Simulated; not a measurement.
**Single-point calculation, with input and output: SnO$_{2}$**

- system: SnO$_{2}$ (I4/m, 12 atoms in the cell)
- method: DFT r2SCAN, scalar-relativistic, plane waves, PAW; levels and slopes on a dense k mesh at the converged density, no spin polarisation

The structure derives from a Materials Project entry. Figures and captions count atoms from 1; the log counts them from 0 in places.

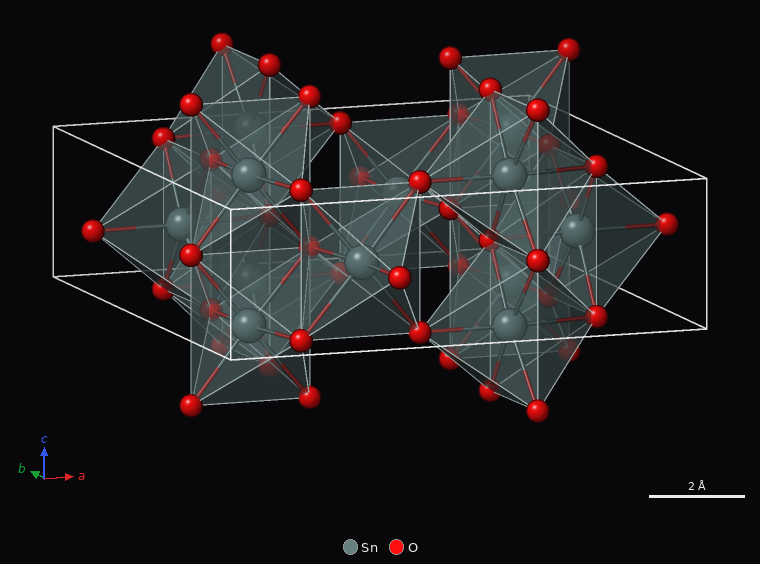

Figure 1. The input geometry (polyhedral view of the cell 2 times as large as that of the calculation, set on its symmetry axes, seen slightly off an axis; polyhedra are completed across the faces of the cell).

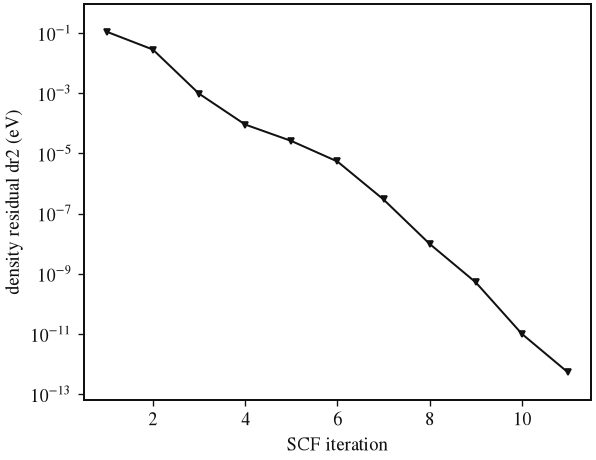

Figure 2. Convergence of the self-consistent field: density residual dr2 against the SCF iteration. The residual falls at every step.

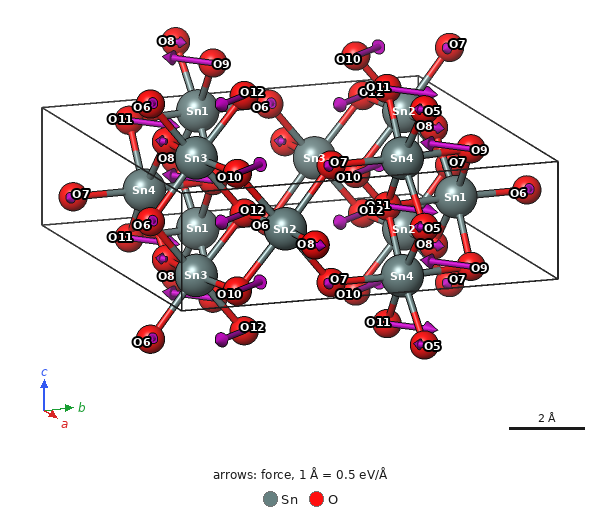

Figure 3. Forces on the atoms as pink arrows (ball-and-stick view of the cell 2 times as large as that of the calculation, set on its symmetry axes, seen slightly off an axis; bonded neighbours outside the cell are drawn too; atoms are numbered from 1 in the order of the input). The largest act on O9, O10, O11, O12 (0.79 eV/Å). The geometry is not a stationary point of this energy.

The input and output of the run follow.

Input file
```yaml
crystal:
  lattice:
    - [-5.37331, 5.37331, 1.616233]
    - [5.37331, -5.37331, 1.616233]
    - [5.37331, 5.37331, -1.616233]
  atoms:
    - { symbol: Sn, position: [0.6489235, 0.1689325, 0.817856] }
    - { symbol: Sn, position: [0.1689325, 0.3510765, 0.520009] }
    - { symbol: Sn, position: [0.8310675, 0.6489235, 0.479991] }
    - { symbol: Sn, position: [0.3510765, 0.8310675, 0.182144] }
    - { symbol: O, position: [0.8389555, 0.4570395, 0.295995] }
    - { symbol: O, position: [0.4570395, 0.1610445, 0.618084] }
    - { symbol: O, position: [0.5429605, 0.8389555, 0.381916] }
    - { symbol: O, position: [0.1610445, 0.5429605, 0.704005] }
    - { symbol: O, position: [0.1549285, 0.7943985, 0.949327] }
    - { symbol: O, position: [0.7943985, 0.8450715, 0.63947] }
    - { symbol: O, position: [0.8450715, 0.2056015, 0.050673] }
    - { symbol: O, position: [0.2056015, 0.1549285, 0.36053] }
basis:
  ecutwfc: 500
kpoints:
  mp_grid: { grid: [12, 12, 12] }
hamiltonian:
  xc: r2scan
scf:
  occupations: { method: gaussian, width: 0.05 }
output:
  forces: true
  eigenvalues: true
  eigenstates:
    nscf_kmesh: { grid: [16, 16, 16] }
    top_band: c6
    de_dk: true
    localisation: true
  stress: true
checkpoint:
  write: ck
  compress: false
  write_wavefunctions: false
  write_every: 100000
```

Launch command:
```bash
dft run input.yaml --threads 4 --pin off --max-ram 9216MiB --backend cpu --events-out ev --progress --plain --runs-dir out
```

What the program printed
```
basis.fft_grid_basis auto: the FFT boxes are laid along the combinations [[1, 1, 0], [0, 1, 0], [0, 0, 1]] of the cell's own vectors, 3.232, 7.769 and 7.769 Å long. The dense box has 24×60×60 points. Along the cell's own vectors, as sized, it would have 60×60×60, 2.50 times as many. Of the 8 symmetry operations that the crystal satisfies within crystal.symmetry.tolerance (time reversal apart; of a slab, those that keep its plane) the dense box along the cell's own vectors carries 8, and the one as laid loses 6 of those. basis.fft_grid_basis: typed keeps the cell's own vectors: state it where this run's energies or levels are differenced outside the engine with another run's, or held beside a run that keeps those vectors.
Engine: dft, x86_64-unknown-linux-gnu
Pseudopotentials: kind: paw
Pseudopotential: Sn, paw, valence charge 14, recommended cutoff 500 eV (meta_gga), Sn.paw
Pseudopotential: O, paw, valence charge 6, recommended cutoff 500 eV (meta_gga), O.paw
Functional definition: r2SCAN
  parameter k0 = 0.174
  parameter k1 = 0.065
  parameter a1 = 4.9479
  exchange = r2scan_x(k0 = k0, k1 = k1, a1 = a1)
  correlation = r2scan_c
Crystal: 12 atoms, lattice volume = 186.658 Å³
Basis set: ecut = 500 eV, 4693 PW (Γ), FFT grids on a1+a2, a2, a3, exchange–correlation on 96×240×240 points (64 copies of the dense FFT grid, shifted against one another)
Bands: 64, of which v1, the nominal top of the filled ones, is band 52 counted from 1 (51 counted from 0)
Symmetry: 8 space group operations
Space group: I4/m (ITA 87), of the structure as read, at distance tolerance 5.7e-5 Å
k-points: 242 of 1728
Non-local potential: Sn, projectors of the file, l = 0: 2, l = 1: 2, l = 2: 2, l = 3: 2
Non-local potential: O, projectors of the file, l = 0: 2, l = 1: 2, l = 2: 1
PAW form: soft (Blöchl's): semilocal exchange-correlation on the pseudo side does not see the compensation charge
PAW frozen core: Sn, regenerated for the run's functional (the file was generated under x = pbe(κ = 0.804, μ = 0.2195149727645171), c = pbe(β = 0.06672455060314922))
PAW frozen core: O, regenerated for the run's functional (the file was generated under x = pbe(κ = 0.804, μ = 0.2195149727645171), c = pbe(β = 0.06672455060314922))
PAW one-centre angular grid: Sn, 590 points (default); XC on 249 of its mesh's 2787 points in the sphere
PAW one-centre angular grid: O, 302 points (default); XC on 160 Gauss nodes
Initial density: superposition of atomic densities (neutral atoms: chi_scale 0, normalization atom), corrected by the library's trained network
Initial wavefunctions: pseudopotential atomic-orbital guess
Functional: x = r2scan, c = r2scan; τ floored in thin density (d = 2e-4 eV/Å³)
SCF iter   1: F=—  HF=-28703.188526 eV  |F-HF|=—  |Δ(HF+E_count)|=         —  Δρ=8.95e-3  dr2=1.11e-1  dr2_τ=4.54e-1  ethr=1.77e-3  ⟨swp⟩=6.4  Hψ=65428  notcnv=0  defer=491
preconditioner: auto → Resta (q_TF=auto, 2.475 Å⁻¹)  ε∞=2.9  [insulator: Δε(μ)=2.384 eV  Ē_g=20.073 eV  σ=0.050 eV  W_gap=1.00  n_scr=48 (ndim 8)  ℏωp=27.7 eV  f_vac=0.215  D(μ)=0.00/eV (n_scr^D=0)  ε∞_Penn≈2.9  vacuum switching on, ρ_ref=2.9e-2 e/Å³]
SCF iter   2: F=—  HF=-28703.380123 eV  |F-HF|=—  |Δ(HF+E_count)|=   1.92e-1  Δρ=5.25e-3  dr2=2.84e-2  dr2_τ=2.01e-3  ethr=1.07e-4  ⟨swp⟩=2.3  Hψ=27165  notcnv=0  defer=1652
SCF iter   3: F=—  HF=-28703.379759 eV  |F-HF|=—  |Δ(HF+E_count)|=   3.64e-4  Δρ=7.94e-4  dr2=9.73e-4  dr2_τ=2.21e-4  ethr=2.73e-5  ⟨swp⟩=2.4  Hψ=19474  notcnv=0  defer=1652
SCF iter   4: F=—  HF=-28703.379846 eV  |F-HF|=—  |Δ(HF+E_count)|=   8.65e-5  Δρ=2.60e-4  dr2=9.16e-5  dr2_τ=1.03e-5  ethr=9.35e-7  ⟨swp⟩=2.3  Hψ=23629  notcnv=0  defer=1652
SCF iter   5: F=—  HF=-28703.379853 eV  |F-HF|=—  |Δ(HF+E_count)|=   7.37e-6  Δρ=1.25e-4  dr2=2.61e-5  dr2_τ=3.21e-6  ethr=8.81e-8  ⟨swp⟩=2.9  Hψ=25793  notcnv=0  defer=1652
SCF iter   6: F=—  HF=-28703.379852 eV  |F-HF|=—  |Δ(HF+E_count)|=   1.24e-6  Δρ=5.15e-5  dr2=5.42e-6  dr2_τ=2.32e-7  ethr=2.51e-8  ⟨swp⟩=2.2  Hψ=19268  notcnv=0  defer=1652
SCF iter   7: F=—  HF=-28703.379826 eV  |F-HF|=—  |Δ(HF+E_count)|=   2.61e-5  Δρ=1.33e-5  dr2=2.96e-7  dr2_τ=2.24e-8  ethr=5.21e-9  ⟨swp⟩=2.1  Hψ=20699  notcnv=0  defer=1652
SCF iter   8: F=—  HF=-28703.379826 eV  |F-HF|=—  |Δ(HF+E_count)|=   2.69e-8  Δρ=2.56e-6  dr2=9.89e-9  dr2_τ=8.73e-10  ethr=2.84e-10  ⟨swp⟩=2.2  Hψ=23228  notcnv=0  defer=1652
SCF iter   9: F=—  HF=-28703.379826 eV  |F-HF|=—  |Δ(HF+E_count)|=   5.60e-9  Δρ=5.56e-7  dr2=5.20e-10  dr2_τ=4.49e-11  ethr=9.51e-12  ⟨swp⟩=3.0  Hψ=31462  notcnv=0  defer=1652
SCF iter  10: F=—  HF=-28703.379826 eV  |F-HF|=—  |Δ(HF+E_count)|=  9.09e-11  Δρ=7.18e-8  dr2=1.01e-11  dr2_τ=1.06e-12  ethr=1.00e-12  ⟨swp⟩=2.0  Hψ=19479  notcnv=0  defer=1652
SCF iter  11: F=-28703.379826 eV  HF=-28703.379826 eV  |F-HF|=0.00e0  |Δ(HF+E_count)|=    0.00e0  Δρ=1.87e-8  dr2=5.28e-13  dr2_τ=3.92e-14  ethr=1.00e-12  ⟨swp⟩=17.6  Hψ=101997  notcnv=0
SCF 1 converged in 11 iterations: F = -28703.379826 eV  dr2 = 5.28e-13
  greatest PAW one-centre occupation: 0.995 electrons in one spin orbital (limit 2), on the Sn atom at site 3 (counted from 0), in its partial waves of l = 2
NSCF: frozen V_eff on 554 k-points
SCF converged after 11 iterations
Free energy (F): -28703.379826 eV
Harris-Foulkes:  -28703.379826 eV  (|F-HF|=0.00e0)
Internal energy: -28703.379826 eV  (E = F + TS)
E sigma→0 (E₀):  -28703.379826 eV
Fermi energy:    5.826463 eV
--- Per-component energies (eV) ---
  E_band       = -720.494588
  E_kinetic    = 2157.023913
  E_local      = -10260.310774  (includes V_loc(G=0)·N_el)
  E_nonlocal   = 260.171230
  E_hartree    = 5055.383491
  E_xc         = -2069.168647
  E_vxc        = -1243.280467  (∫ρ·V_xc dr)
  E_paw        = -17965.218645  (= ΣΔE_a)
  E_vpaw       = -1824.697440  (= ΣTr[D̂ρ^β])
  E_aug_tail   = 0.008223  (compensation charges beyond the density's cutoff)
  E_vtau       = 79.823696  (kinetic-family band-sum trace: ∫τ·v_τ [+ j·A + Jᵃ·Aᵃ] dr)
  E_ewald      = -5883.954369
  E_core_change = 2.685752  (= ΣΔE_core)
  E_smearing   = -0.000000  (= −TS)
  E_closure    = 0.000000  (closes the sum)
  Σ components = -28703.379826   (vs F -28703.379826, Δ=0.00e0)
--- Forces (eV/Å), atoms counted from 1 ---
  atom   1  Sn    -0.06589167    -0.00218598     0.00000000
  atom   2  Sn     0.00218598    -0.06589167     0.00000000
  atom   3  Sn    -0.00218598     0.06589167     0.00000000
  atom   4  Sn     0.06589167     0.00218598     0.00000000
  atom   5  O     -0.13526711     0.11326156     0.00000000
  atom   6  O     -0.11326156    -0.13526711     0.00000000
  atom   7  O      0.11326156     0.13526711     0.00000000
  atom   8  O      0.13526711    -0.11326156     0.00000000
  atom   9  O     -0.60713822     0.50871031     0.00000000
  atom  10  O     -0.50871031    -0.60713822     0.00000000
  atom  11  O      0.60713822    -0.50871031     0.00000000
  atom  12  O      0.50871031     0.60713822     0.00000000
  max |Σ_I F_I| component: 2.22e-16 eV/Å
--- Stress (GPa, compression-positive) ---
       -5.709120      -0.000000       0.000000
        0.000000      -5.709120       0.000000
        0.000000       0.000000      -7.558500
  P = ⅓ Tr σ = -6.3256 GPa (-63.256 kbar)
--- Band table (eV; the first three rows and the last of 242) ---
  k-point 0: bands = ["-16.4470", "-16.4470", "-16.2660", "-15.7962", "-15.6894", "-15.6427", "-15.6230", "-15.6230", "-15.6223", "-15.6223", "-15.5843", "-15.5703", "-15.5265", "-15.5131", "-15.4520", "-15.4520", "-15.4513", "-15.4513", "-15.3933", "-15.3807", "-14.3095", "-13.5304", "-13.2011", "-13.2011", "-12.9003", "-11.9672", "-11.4824", "-11.4824", "-1.5475", "-1.1129", "-1.1129", "0.5555", "1.2837", "1.9516", "1.9516", "2.1525", "2.1923", "2.1923", "2.1974", "2.8698", "3.2178", "3.4474", "3.6002", "3.8581", "3.8581", "4.0131", "4.0305", "4.0305", "4.1716", "4.4734", "4.4734", "4.5449", "6.9894", "10.0188", "10.0188", "10.3883", "12.1395", "12.1395", "12.5660", "12.7308", "14.5552", "15.9743", "16.2486", "16.2486"]
  k-point 1: bands = ["-16.4541", "-16.4472", "-16.2530", "-15.7993", "-15.6894", "-15.6481", "-15.6229", "-15.6224", "-15.6223", "-15.6206", "-15.5841", "-15.5705", "-15.5268", "-15.5150", "-15.4520", "-15.4519", "-15.4513", "-15.4511", "-15.3931", "-15.3809", "-14.3029", "-13.5531", "-13.1938", "-13.1862", "-12.8925", "-12.0002", "-11.4800", "-11.4626", "-1.6230", "-1.1206", "-1.0163", "0.5646", "1.2768", "1.9190", "1.9516", "2.1074", "2.1965", "2.2056", "2.2495", "2.8888", "3.2042", "3.4429", "3.5950", "3.8553", "3.8580", "4.0020", "4.0192", "4.0347", "4.1702", "4.4479", "4.4729", "4.5629", "7.0411", "9.9166", "10.0317", "10.4581", "12.1331", "12.1436", "12.5710", "12.7255", "14.5481", "15.9163", "16.2458", "16.2823"]
  k-point 2: bands = ["-16.4704", "-16.4479", "-16.2195", "-15.8096", "-15.6895", "-15.6594", "-15.6225", "-15.6223", "-15.6223", "-15.6170", "-15.5833", "-15.5712", "-15.5276", "-15.5197", "-15.4522", "-15.4517", "-15.4512", "-15.4506", "-15.3924", "-15.3815", "-14.2837", "-13.6109", "-13.1789", "-13.1433", "-12.8715", "-12.0839", "-11.4732", "-11.4173", "-1.7580", "-1.1415", "-0.8209", "0.5894", "1.2575", "1.8604", "1.9515", "1.9801", "2.2368", "2.2883", "2.3000", "2.9307", "3.1646", "3.4265", "3.5872", "3.8488", "3.8578", "3.9247", "4.0352", "4.0468", "4.1661", "4.3994", "4.4720", "4.5897", "7.1860", "9.7054", "10.0668", "10.5745", "12.1168", "12.1578", "12.5782", "12.7112", "14.5322", "15.8059", "16.2374", "16.3177"]
  k-point 241: bands = ["-16.6159", "-16.2095", "-16.0692", "-16.0692", "-15.6813", "-15.6813", "-15.6334", "-15.6288", "-15.6174", "-15.6108", "-15.5771", "-15.5771", "-15.5304", "-15.5304", "-15.4688", "-15.4654", "-15.4394", "-15.4352", "-15.3870", "-15.3870", "-13.8771", "-13.7702", "-13.7702", "-12.7461", "-12.5178", "-12.5178", "-11.6426", "-11.1455", "-2.3775", "-0.4595", "-0.4595", "0.2473", "1.5319", "1.6232", "1.6232", "2.1991", "2.3897", "2.6546", "2.6546", "2.7828", "2.7895", "3.4067", "3.4067", "3.5153", "3.8327", "3.8434", "4.0306", "4.0306", "4.1272", "4.1272", "4.4938", "4.6617", "9.0030", "9.0030", "9.1111", "10.9327", "12.1630", "12.3602", "12.4853", "12.4853", "14.6736", "15.2845", "16.1572", "16.1572"]
--- Fermi surface from the table of eigenstates not read: on its mesh, or on one of the eight of every second point, the electrons fill whole bands (an insulator's do; a metal wants a denser output.eigenstates.nscf_kmesh) ---
```

Results in brief

| quantity | value |
| --- | --- |
| outcome | converged |
| space group (tolerance 0.01 Å) | I4/m (87) |
| electrons treated | 104 |
| free energy | −28703.3798 eV |
| Fermi energy | 5.826 eV |
| gap on the k-point mesh | 2.33 eV |
| pressure | −6.33 GPa |
| largest force (length of the vector) | 0.792 eV/Å |
| hardware | 4 threads of Intel Xeon @ 2.50GHz (Skylake/Cascade Lake), 32 GiB of memory available, shared host |
| wall time | 3.8 min (CPU time 15 min) |
| peak memory | 3.6 GiB |

Remarks

The cell is under a tension of 6.3 GPa at this level, so it is not at its equilibrium volume.
